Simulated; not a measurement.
# Preparing CdS (P6_3mc) as a host crystal

Before any defect goes in: CdS (P6_3mc) at rest, and how it screens a charge.

Main program and level: unnamed code; plane-wave PAW DFT, r2SCAN; relaxation of the host's cell and atoms; PAW set soft_1, in the first sound run; inputs show where later runs differ.

## Step 1: Set-up

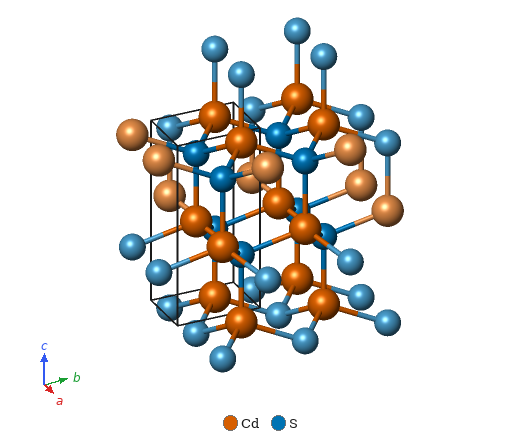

The cell as given, slightly off an axis (cadmium orange, sulfur blue). 2×2×1 cells are drawn. Some periodic images of atoms are drawn too.

## Step 2: Host cell relaxation

Lattice and positions are set free, within the symmetry that the program keeps.

The input, cell/input.yaml:

```yaml
crystal:
  lattice:
    - [4.1688381, 0.0, 0.0]
    - [-2.084419, 3.6103197, 0.0]
    - [0.0, 0.0, 6.7796174]
  atoms:
    - { symbol: Cd, position: [0.66666667, 0.33333333, 0.50022437] }
    - { symbol: Cd, position: [0.33333333, 0.66666667, 0.00022437] }
    - { symbol: S, position: [0.66666667, 0.33333333, 0.87677563] }
    - { symbol: S, position: [0.33333333, 0.66666667, 0.37677563] }
basis:
  ecutwfc: 500
  xc_grid: 2
hamiltonian:
  xc: r2scan
  pseudopotentials: { kind: paw, paw: { folder: soft_1 } }
kpoints:
  mp_grid: { grid: [8, 8, 4] }
scf:
  occupations: { method: fixed }
  max_iter: 100
relax:
  f_tol: 0.005
  max_steps: 60
  cell: {}
output:
  forces: true
  stress: true
checkpoint:
  write: "../cell.run"
  compress: false
  write_wavefunctions: false
  write_every: 100000
```

Command:

```console
dft run input.yaml --threads 32 --pin off --max-ram 56524MiB --backend cuda --events-out ev --progress --plain --runs-dir out --max-vram 78GiB
```

Numbers of over 12 decimals in the logs are rounded to 6 here.

The program printed:

```text
Engine: dft, aarch64-unknown-linux-gnu
[...]
Pseudopotential: Cd, paw, valence charge 20, recommended cutoff 500 eV (meta_gga), soft_1/Cd.paw
Pseudopotential: S, paw, valence charge 6, recommended cutoff 500 eV (meta_gga), soft_1/S.paw
Functional definition: r2SCAN
[...]
Crystal: 4 atoms, lattice volume = 102.039 Å³
Basis set: ecut = 500 eV, 2611 PW (Γ), exchange–correlation on 64×64×100 points (8 copies of the dense FFT grid, shifted against one another)
Bands: 32, of which v1, the nominal top of the filled ones, is band 26 counted from 1 (25 counted from 0)
[...]
Space group: P63mc (ITA 186), of the structure as read, at distance tolerance 4.7e-5 Å
k-points: 30 of 256 (time reversal used)
[...]
Functional: x = r2scan, c = r2scan; τ floored in thin density (d = 2e-4 eV/Å³)
[...]
SCF 3 converged in 5 iterations: F = -18351.350688 eV  dr2 = 3.43e-11
relax step   3: F+E_penalty+E_count = -18351.35068849 eV  Δ(F+E_penalty+E_count) = +1.658e-4 eV  max|allowed force component| = 3.065e-3 eV/Å  Δτ_max = 0.0000 Å  P = +0.026 GPa  Ω = 101.615 Å³  stress [...]
basis re-selected at this cell: Δ(F+E_penalty+E_count) = +1.658e-4 eV, ΔP = -0.000 GPa vs the last step (what re-selecting the basis moved, of the pressure what is left beyond the Pulay correction tha [...]
SCF converged after 5 iterations
Free energy (F): -18351.350688 eV
[...]
Fermi energy:    6.310357 eV
--- Per-component energies (eV) ---
[...]
--- Forces (eV/Å), atoms counted from 1 ---
[...]
--- Stress (GPa, compression-positive) ---
        0.022389       0.000000       0.000000
        0.000000       0.022389      -0.000000
        0.000000       0.000000       0.032051
  P = ⅓ Tr σ = 0.0256 GPa (0.256 kbar)
--- Band table (eV; the first three rows and the last of 30) ---
[...]
--- Relaxed structure (2 steps of the walk, 2 accepted, 1 SCFs on fresh bases) ---
[...]
```

Elapsed: 2.3 s, on 1 × NVIDIA GB200 with 32 threads of Arm Neoverse V2, shared host; peak memory 1.1 GiB; 7 s of CPU time.

The steps of the relaxation:

```tsv
step	energy less that of the first step (eV)	largest force component (eV/Å)	pressure (GPa)	volume (Å³)
1	0.0000	0.0064	-0.22	102.04
2	-0.0004	0.0031	0.03	101.62
3*	-0.0003	0.0031	0.03	101.62
```

Relaxation steps marked * repeat the geometry before them on a plane-wave basis chosen anew for their cell, so energy and pressure can jump there.

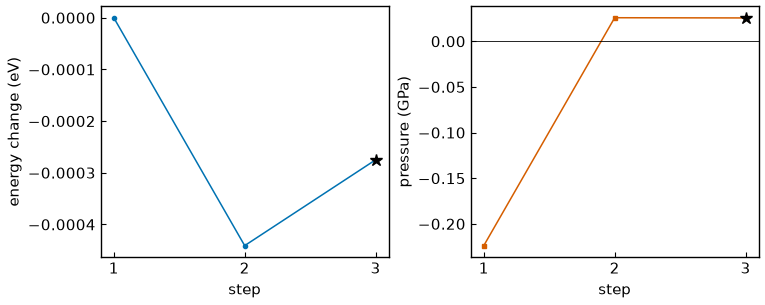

Energy and pressure along the relaxation. Stars mark steps on a basis chosen anew.

```tsv
conventional cell, symmetrised	before	after	change
a (Å)	4.169	4.164	-0.1 %
b (Å)	4.169	4.164	-0.1 %
c (Å)	6.780	6.768	-0.2 %
volume (Å³/atom)	25.51	25.40	-0.4 %
```

The relaxed structure:

```xyz
4
Lattice="4.1639 0.0000 0.0000 -2.0819 3.6060 0.0000 0.0000 0.0000 6.7675" Properties=species:S:1:pos:R:3 pbc="T T T"
Cd    2.0819    1.2020    3.3845
Cd    0.0000    2.4040    0.0007
S     2.0819    1.2020    5.9344
S     0.0000    2.4040    2.5506
```

This step gave:

```
pressure : 0.02561 GPa
```

The cell shrank by 0.4 % in volume.

## Step 3: Dielectric tensors of the host

The response to a uniform electric field gives the electronic dielectric tensor.

This step: plane-wave PAW DFPT, PBEsol; dielectric tensors, Born charges and zone-centre modes of the host; PAW set soft_1.

The input, eps/input.yaml:

```yaml
crystal:
  lattice:
    - [4.163892714, -2.88e-08, 0.0]
    - [-2.081946332, 3.6060368833, 0.0]
    - [0.0, 0.0, 6.7675079654]
  atoms:
    - { symbol: Cd, position: [0.6666666667, 0.3333333333, 0.5001052249] }
    - { symbol: Cd, position: [0.3333333333, 0.6666666667, 0.0001052249] }
    - { symbol: S, position: [0.6666666667, 0.3333333333, 0.8768947751] }
    - { symbol: S, position: [0.3333333333, 0.6666666667, 0.3768947751] }
basis:
  ecutwfc: 420
hamiltonian:
  xc: pbesol
  pseudopotentials: { kind: paw, paw: { folder: soft_1 }, xc_functional: pbe }
kpoints:
  mp_grid: { grid: [7, 7, 4] }
scf:
  occupations: { method: fixed }
  max_iter: 100
phonons:
  method: dfpt
  dielectric: true
  rigid_motions: translations
```

The program printed:

```text
[...]
Crystal: 4 atoms, lattice volume = 101.615 Å³
Basis set: ecut = 420 eV, 1985 PW (Γ), exchange–correlation on 60×60×96 points (8 copies of the dense FFT grid, shifted against one another)
Bands: 32, of which v1, the nominal top of the filled ones, is band 26 counted from 1 (25 counted from 0)
[...]
k-points: 60 of 196 (irreducible under 2 space group operations, time reversal used)
[...]
SCF iter   1: F=—  HF=-18140.677790 eV  |F-HF|=—  |Δ(HF+E_count)|=         —  Δρ=2.53e-2  dr2=4.98e-1  ethr=3.10e-3  ⟨swp⟩=4.9  Hψ=6750  notcnv=0  defer=238
[...]
k-points: 90
[...]
SCF iter   3: F=—  HF=-18140.552348 eV  |F-HF|=—  |Δ(HF+E_count)|=   1.65e-6  Δρ=1.68e-5  dr2=1.75e-7  ethr=4.23e-9
SCF iter   4: F=-18140.552349 eV  HF=-18140.552349 eV  |F-HF|=3.61e-8  |Δ(HF+E_count)|=   4.79e-8  Δρ=4.27e-6  dr2=3.57e-8  ethr=3.36e-10
SCF 1 converged in 4 iterations: F = -18140.552349 eV  dr2 = 3.57e-8
[...]
WARN: field response: ε∞ stands inside a basis, on 10×10×6 points; the force constants stand on the 7×7×4 k-mesh, whose period is 8.95 times the interband length at k = (0.0000, 0.0000, 0.0000), direc [...]
SCF converged after 10 iterations
Free energy (F): -18140.570082 eV
[...]
Fermi energy:    6.468996 eV
[...]
--- Band table (eV; the first three rows and the last of 60) ---
[...]
--- Phonons (Γ-DFPT): 4 representative perturbations + reference (Σ response iterations 22) ---
  k mesh reduced under 2 symmetry operations, with k and −k counted as one. Each operation leaves every solved perturbation unchanged. A smaller set is not considered because the run solves the response to a homogeneous field
  ASR residual: 3.106e-5 → 0.000e0 eV/Å²; symmetrization residual: 1.298e-6 eV/Å²
  ASR residual per site (eV/Å²): 6.27e-6 6.27e-6 3.11e-5 3.11e-5
  Γ frequencies (cm⁻¹): 0.00 0.00 0.00 44.57 44.57 129.67 216.93 224.47 224.47 236.52 236.52 283.76
  ε∞ (high-frequency dielectric tensor):
        6.285733    -0.000000     0.000000
        0.000000     6.285733    -0.000000
        0.000000    -0.000000     6.378705
  ε⁰ (static dielectric tensor: ions relaxed, cell fixed):
        9.816362    -0.000000     0.000000
        0.000000     9.816362    -0.000000
        0.000000    -0.000000    10.488063
  ε⁰ − ε∞ (ionic part):
        3.530628    -0.000000     0.000000
       -0.000000     3.530628    -0.000000
        0.000000    -0.000000     4.109357
  softest optical mode at Γ: 44.57 cm⁻¹; the repairs (sum rule, projections) moved no ω² at Γ by more than (0.63 cm⁻¹)²
  Born effective charges Z* (e; rows j = field, columns β = displacement):
    site 0:
         2.14057   -0.00000    0.00000
        -0.00000    2.14057   -0.00000
         0.00000   -0.00000    2.23177
    site 1:
         2.14057   -0.00000    0.00000
        -0.00000    2.14057   -0.00000
         0.00000   -0.00000    2.23177
    site 2:
        -2.14057    0.00000   -0.00000
         0.00000   -2.14057    0.00000
        -0.00000    0.00000   -2.23177
    site 3:
        -2.14057    0.00000   -0.00000
         0.00000   -2.14057    0.00000
        -0.00000    0.00000   -2.23177
  Z* charge neutrality: 7.053e-3 e pre-enforcement
  solved inside a basis spanned on kpoints, on 10×10×6 k-points transformed towards the longest dipole: ε∞ is read to err by 2.5e-2, Z* by 2.4e-2 e (field_mesh: kpoints solves on kpoints); Z* is corrected for what the basis lacks
  optical modes at Γ without the LO–TO term, one row a degenerate level:
      ω (cm⁻¹)  modes    IR ((D/Å)²/amu)
         44.57      2             0.0000
        129.67      1             0.0000
        216.93      1             9.2129
        224.47      2            16.9507
        236.52      2             0.0000
        283.76      1             0.0000
  optical modes at Γ + LO–TO along q̂ = [1.0000, 0.0000, 0.0000]:
      ω (cm⁻¹)  modes    IR ((D/Å)²/amu)
         44.57      2             0.0000
        129.67      1             0.0000
        216.93      1             9.2129
        224.47      1             8.4753
        236.52      2             0.0000
        280.51      1             8.4753
        283.76      1             0.0000
  optical modes at Γ + LO–TO along q̂ = [0.0000, 1.0000, 0.0000]:
      ω (cm⁻¹)  modes    IR ((D/Å)²/amu)
         44.57      2             0.0000
        129.67      1             0.0000
        216.93      1             9.2129
        224.47      1             8.4753
        236.52      2             0.0000
        280.51      1             8.4753
        283.76      1             0.0000
  optical modes at Γ + LO–TO along q̂ = [0.0000, 0.0000, 1.0000]:
      ω (cm⁻¹)  modes    IR ((D/Å)²/amu)
         44.57      2             0.0000
        129.67      1             0.0000
        224.47      2            16.9507
        236.52      2             0.0000
        278.16      1             9.2129
        283.76      1             0.0000
[...]
```

Wall time 16 s (1 × NVIDIA GB200 with 32 threads); peak memory 2.4 GiB.

Electronic dielectric tensor:

```
6.29 0.00 0.00
0.00 6.29 0.00
0.00 0.00 6.38
```

Static dielectric tensor:

```
 9.82  0.00  0.00
 0.00  9.82  0.00
 0.00  0.00 10.49
```

The principal values of the electronic dielectric tensor are 6.29, 6.29 and 6.38. The principal values of the static dielectric tensor are 9.82, 9.82 and 10.49.

## Step 4: Primitive cell on a dense mesh

A dense mesh gives the host's converged energy, against which the supercell's sampling is tested.

This step: plane-wave PAW DFT, r2SCAN; single point of the host's primitive cell on a dense mesh; PAW set soft_1.

The input, dense/input.yaml:

```yaml
crystal:
  lattice:
    - [4.163892714, -2.88e-08, 0.0]
    - [-2.081946332, 3.6060368833, 0.0]
    - [0.0, 0.0, 6.7675079654]
  atoms:
    - { symbol: Cd, position: [0.6666666667, 0.3333333333, 0.5001052249] }
    - { symbol: Cd, position: [0.3333333333, 0.6666666667, 0.0001052249] }
    - { symbol: S, position: [0.6666666667, 0.3333333333, 0.8768947751] }
    - { symbol: S, position: [0.3333333333, 0.6666666667, 0.3768947751] }
basis:
  ecutwfc: 500
  xc_grid: 2
hamiltonian:
  xc: r2scan
  pseudopotentials: { kind: paw, paw: { folder: soft_1 } }
kpoints:
  mp_grid: { grid: [8, 8, 4] }
scf:
  occupations: { method: fermi_dirac, width: 0.01 }
  max_iter: 80
```

The program printed:

```text
[...]
Crystal: 4 atoms, lattice volume = 101.615 Å³
Basis set: ecut = 500 eV, 2575 PW (Γ), exchange–correlation on 64×64×100 points (8 copies of the dense FFT grid, shifted against one another)
Bands: 30, of which v1, the nominal top of the filled ones, is band 26 counted from 1 (25 counted from 0)
[...]
k-points: 30 of 256 (time reversal used)
[...]
SCF iter   2: F=—  HF=-18351.301007 eV  |F-HF|=—  |Δ(HF+E_count)|=   2.54e-2  Δρ=1.59e-2  dr2=2.04e-1  dr2_τ=1.80e-2  ethr=1.50e-3  ⟨swp⟩=3.0  Hψ=1802  notcnv=0
[...]
SCF iter   7: F=—  HF=-18351.350688 eV  |F-HF|=—  |Δ(HF+E_count)|=   2.62e-6  Δρ=1.28e-5  dr2=1.67e-7  dr2_τ=2.93e-9  ethr=6.27e-9  ⟨swp⟩=2.0  Hψ=1438  notcnv=0
SCF iter   8: F=-18351.350688 eV  HF=-18351.350688 eV  |F-HF|=1.94e-9  |Δ(HF+E_count)|=   9.48e-8  Δρ=3.19e-6  dr2=9.50e-9  dr2_τ=3.13e-10  ethr=1.95e-10  ⟨swp⟩=3.0  Hψ=2150  notcnv=0
SCF 1 converged in 8 iterations: F = -18351.350688 eV  dr2 = 9.50e-9
[...]
SCF converged after 8 iterations
Free energy (F): -18351.350688 eV
[...]
Fermi energy:    7.127708 eV
[...]
```

It took 1.7 s on 1 × NVIDIA GB200 with 32 threads; peak memory 1.1 GiB.

## Step 5: Self-consistent run

This step: plane-wave PAW DFT, r2SCAN; single point of the defect-free supercell, a test of its k-points; PAW set soft_1.

System of this step: CdS (P6_3mc). The cell holds 72 atoms: 36 Cd and 36 S. Cell: a = 12.492 Å, b = 12.492 Å, c = 13.535 Å, α = 90.0°, β = 90.0°, γ = 120.0°.

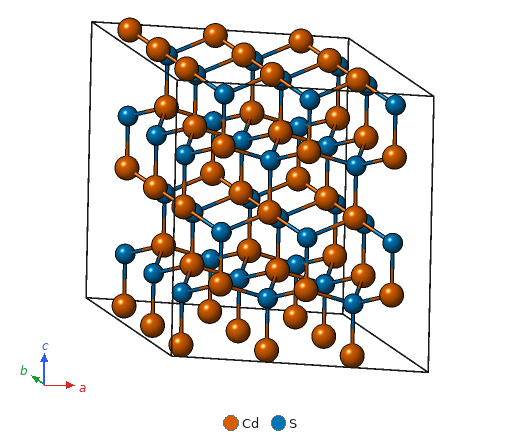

The cell of this step (cadmium orange, sulfur blue). Some periodic images of atoms are drawn too.

The input, pristine.sampling/input.yaml:

```yaml
crystal:
  lattice:
    - [12.4916781419, -8.65e-08, 0.0]
    - [-6.245838996, 10.81811065, 0.0]
    - [0.0, 0.0, 13.5350159308]
  atoms:
    - { symbol: Cd, position: [0.2222222222, 0.1111111111, 0.2500526124] }
    - { symbol: Cd, position: [0.1111111111, 0.2222222222, 5.26124e-05] }
    - { symbol: S, position: [0.2222222222, 0.1111111111, 0.4384473876] }
    - { symbol: S, position: [0.1111111111, 0.2222222222, 0.1884473876] }
    - { symbol: Cd, position: [0.2222222222, 0.1111111111, 0.7500526124] }
    - { symbol: Cd, position: [0.1111111111, 0.2222222222, 0.5000526124] }
    - { symbol: S, position: [0.2222222222, 0.1111111111, 0.9384473876] }
    - { symbol: S, position: [0.1111111111, 0.2222222222, 0.6884473876] }
    - { symbol: Cd, position: [0.2222222222, 0.4444444444, 0.2500526124] }
    - { symbol: Cd, position: [0.1111111111, 0.5555555556, 5.26124e-05] }
    - { symbol: S, position: [0.2222222222, 0.4444444444, 0.4384473876] }
    - { symbol: S, position: [0.1111111111, 0.5555555556, 0.1884473876] }
    - { symbol: Cd, position: [0.2222222222, 0.4444444444, 0.7500526124] }
    - { symbol: Cd, position: [0.1111111111, 0.5555555556, 0.5000526124] }
    - { symbol: S, position: [0.2222222222, 0.4444444444, 0.9384473876] }
    - { symbol: S, position: [0.1111111111, 0.5555555556, 0.6884473876] }
    - { symbol: Cd, position: [0.2222222222, 0.7777777778, 0.2500526124] }
    - { symbol: Cd, position: [0.1111111111, 0.8888888889, 5.26124e-05] }
    - { symbol: S, position: [0.2222222222, 0.7777777778, 0.4384473876] }
    - { symbol: S, position: [0.1111111111, 0.8888888889, 0.1884473876] }
    - { symbol: Cd, position: [0.2222222222, 0.7777777778, 0.7500526124] }
    - { symbol: Cd, position: [0.1111111111, 0.8888888889, 0.5000526124] }
    - { symbol: S, position: [0.2222222222, 0.7777777778, 0.9384473876] }
    - { symbol: S, position: [0.1111111111, 0.8888888889, 0.6884473876] }
    - { symbol: Cd, position: [0.5555555556, 0.1111111111, 0.2500526124] }
    - { symbol: Cd, position: [0.4444444444, 0.2222222222, 5.26124e-05] }
    - { symbol: S, position: [0.5555555556, 0.1111111111, 0.4384473876] }
    - { symbol: S, position: [0.4444444444, 0.2222222222, 0.1884473876] }
    - { symbol: Cd, position: [0.5555555556, 0.1111111111, 0.7500526124] }
    - { symbol: Cd, position: [0.4444444444, 0.2222222222, 0.5000526124] }
    - { symbol: S, position: [0.5555555556, 0.1111111111, 0.9384473876] }
    - { symbol: S, position: [0.4444444444, 0.2222222222, 0.6884473876] }
    - { symbol: Cd, position: [0.5555555556, 0.4444444444, 0.2500526124] }
    - { symbol: Cd, position: [0.4444444444, 0.5555555556, 5.26124e-05] }
    - { symbol: S, position: [0.5555555556, 0.4444444444, 0.4384473876] }
    - { symbol: S, position: [0.4444444444, 0.5555555556, 0.1884473876] }
    - { symbol: Cd, position: [0.5555555556, 0.4444444444, 0.7500526124] }
    - { symbol: Cd, position: [0.4444444444, 0.5555555556, 0.5000526124] }
    - { symbol: S, position: [0.5555555556, 0.4444444444, 0.9384473876] }
    - { symbol: S, position: [0.4444444444, 0.5555555556, 0.6884473876] }
    - { symbol: Cd, position: [0.5555555556, 0.7777777778, 0.2500526124] }
    - { symbol: Cd, position: [0.4444444444, 0.8888888889, 5.26124e-05] }
    - { symbol: S, position: [0.5555555556, 0.7777777778, 0.4384473876] }
    - { symbol: S, position: [0.4444444444, 0.8888888889, 0.1884473876] }
    - { symbol: Cd, position: [0.5555555556, 0.7777777778, 0.7500526124] }
    - { symbol: Cd, position: [0.4444444444, 0.8888888889, 0.5000526124] }
    - { symbol: S, position: [0.5555555556, 0.7777777778, 0.9384473876] }
    - { symbol: S, position: [0.4444444444, 0.8888888889, 0.6884473876] }
    - { symbol: Cd, position: [0.8888888889, 0.1111111111, 0.2500526124] }
    - { symbol: Cd, position: [0.7777777778, 0.2222222222, 5.26124e-05] }
    - { symbol: S, position: [0.8888888889, 0.1111111111, 0.4384473876] }
    - { symbol: S, position: [0.7777777778, 0.2222222222, 0.1884473876] }
    - { symbol: Cd, position: [0.8888888889, 0.1111111111, 0.7500526124] }
    - { symbol: Cd, position: [0.7777777778, 0.2222222222, 0.5000526124] }
    - { symbol: S, position: [0.8888888889, 0.1111111111, 0.9384473876] }
    - { symbol: S, position: [0.7777777778, 0.2222222222, 0.6884473876] }
    - { symbol: Cd, position: [0.8888888889, 0.4444444444, 0.2500526124] }
    - { symbol: Cd, position: [0.7777777778, 0.5555555556, 5.26124e-05] }
    - { symbol: S, position: [0.8888888889, 0.4444444444, 0.4384473876] }
    - { symbol: S, position: [0.7777777778, 0.5555555556, 0.1884473876] }
    - { symbol: Cd, position: [0.8888888889, 0.4444444444, 0.7500526124] }
    - { symbol: Cd, position: [0.7777777778, 0.5555555556, 0.5000526124] }
    - { symbol: S, position: [0.8888888889, 0.4444444444, 0.9384473876] }
    - { symbol: S, position: [0.7777777778, 0.5555555556, 0.6884473876] }
    - { symbol: Cd, position: [0.8888888889, 0.7777777778, 0.2500526124] }
    - { symbol: Cd, position: [0.7777777778, 0.8888888889, 5.26124e-05] }
    - { symbol: S, position: [0.8888888889, 0.7777777778, 0.4384473876] }
    - { symbol: S, position: [0.7777777778, 0.8888888889, 0.1884473876] }
    - { symbol: Cd, position: [0.8888888889, 0.7777777778, 0.7500526124] }
    - { symbol: Cd, position: [0.7777777778, 0.8888888889, 0.5000526124] }
    - { symbol: S, position: [0.8888888889, 0.7777777778, 0.9384473876] }
    - { symbol: S, position: [0.7777777778, 0.8888888889, 0.6884473876] }
basis:
  ecutwfc: 500
  xc_grid: 2
hamiltonian:
  xc: r2scan
  pseudopotentials: { kind: paw, paw: { folder: soft_1 } }
kpoints:
  mp_grid: { grid: [1, 1, 1], shift: [0.25, 0.25, 0.25] }
scf:
  occupations: { method: fermi_dirac, width: 0.01 }
  max_iter: 80
```

The program printed:

```text
[...]
Crystal: 72 atoms, lattice volume = 1829.073 Å³
Basis set: ecut = 500 eV, 46549 PW (Γ), exchange–correlation on 192×192×200 points (8 copies of the dense FFT grid, shifted against one another)
Bands: 540, of which v1, the nominal top of the filled ones, is band 468 counted from 1 (467 counted from 0)
[...]
k-points: 1
[...]
SCF iter   2: F=—  HF=-330324.219632 eV  |F-HF|=—  |Δ(HF+E_count)|=   3.92e-1  Δρ=1.58e-2  dr2=3.59e0  dr2_τ=3.21e-1  ethr=1.46e-3  ⟨swp⟩=4.0  Hψ=1120  notcnv=0
[...]
SCF iter   7: F=—  HF=-330325.102040 eV  |F-HF|=—  |Δ(HF+E_count)|=   1.39e-2  Δρ=9.76e-6  dr2=2.22e-6  dr2_τ=7.27e-8  ethr=5.23e-9  ⟨swp⟩=2.0  Hψ=796  notcnv=0  defer=68
SCF iter   8: F=-330325.102042 eV  HF=-330325.102042 eV  |F-HF|=2.91e-8  |Δ(HF+E_count)|=   1.57e-6  Δρ=2.30e-6  dr2=1.04e-7  dr2_τ=5.17e-9  ethr=1.07e-10  ⟨swp⟩=3.0  Hψ=1299  notcnv=0
SCF 1 converged in 8 iterations: F = -330325.102042 eV  dr2 = 1.04e-7
[...]
SCF converged after 8 iterations
Free energy (F): -330325.102042 eV
[...]
Fermi energy:    7.547525 eV
[...]
```

The job ended after 2.4 s (1 × NVIDIA GB200 with 32 threads; peak memory 1.5 GiB).

Numbers from this step:

* energy over dense mesh: -0.01097 eV/atom

[end of part 1 of 2]

[Logs are printed without paths, hosts, clocks, repeated set-up lines and the standing remarks that a program may print on its own settings, such as how far it seeks lower states.]

[Hosts, paths, dates, database ids (printed as entryN), source tags and the programs' standing remarks are cut or masked in the printed files.]

[Runs of the host that timed out are not shown.]

[For some hosts the program warned that the k-mesh of the response run may be too coarse for force constants and the static dielectric constant; such warnings are not always shown.]
